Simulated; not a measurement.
# PdRh: the cost of one run

Method: DFT r²SCAN, with the methods named in each step.

### Step 1. Starting point

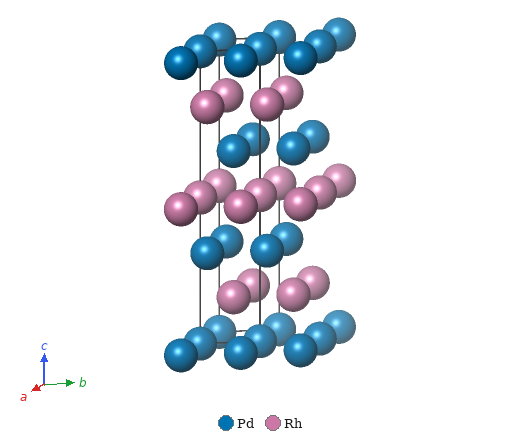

The starting structure, seen slightly off an axis (palladium blue, rhodium pink). 2×2×1 cells are drawn. Atoms on the faces are drawn again on the opposite ones. The cell drawn here is the conventional one.

As a file:

```
CELL_PARAMETERS angstrom
1.37921 0.79629 4.49525
-1.37921 0.79629 4.49525
0.00000 -1.59258 4.49525
ATOMIC_POSITIONS crystal
Pd 0.00000 0.00000 0.00000
Rh 0.50000 0.50000 0.50000
```

Atoms are numbered in the order of the input: Pd1, Rh2.

### Step 2. Free moments, LAPW

File input.yaml:

```yaml
crystal:
  lattice:
    - [1.3792149729, 0.7962901359, 4.4952460509]
    - [-1.3792149729, 0.7962901359, 4.4952460509]
    - [0.0, -1.5925802718, 4.4952460509]
  atoms:
    - { symbol: Pd, position: [0.0, 0.0, 0.0], spin: 0.5 }
    - { symbol: Rh, position: [0.5, 0.5, 0.5], spin: 1.0 }
magnetization:
  spin_polarized: true
kpoints:
  mp_grid: { grid: [12, 12, 12] }
scf:
  occupations: { method: fermi_dirac, width: 0.05 }
  lower_state_search: "off"
hamiltonian:
  xc: r2scan
  pseudopotentials: { kind: all_electron, lapw: { basis_error: 0.001 } }
output:
  forces: true
  stress: true
  eigenvalues: false
  populations: true
  dos: { projected: true, de: 0.1, e_range: [-8, 5] }
```

Run with:

```sh
$ dft run input.yaml --threads 1 --pin off --max-ram 3072MiB --backend cpu --events-out ev --progress --plain --runs-dir out
```

What time and memory should one allow on 1 thread of Arm Neoverse V1, shared host?

About 5 min, with a peak of 1.2 GiB.
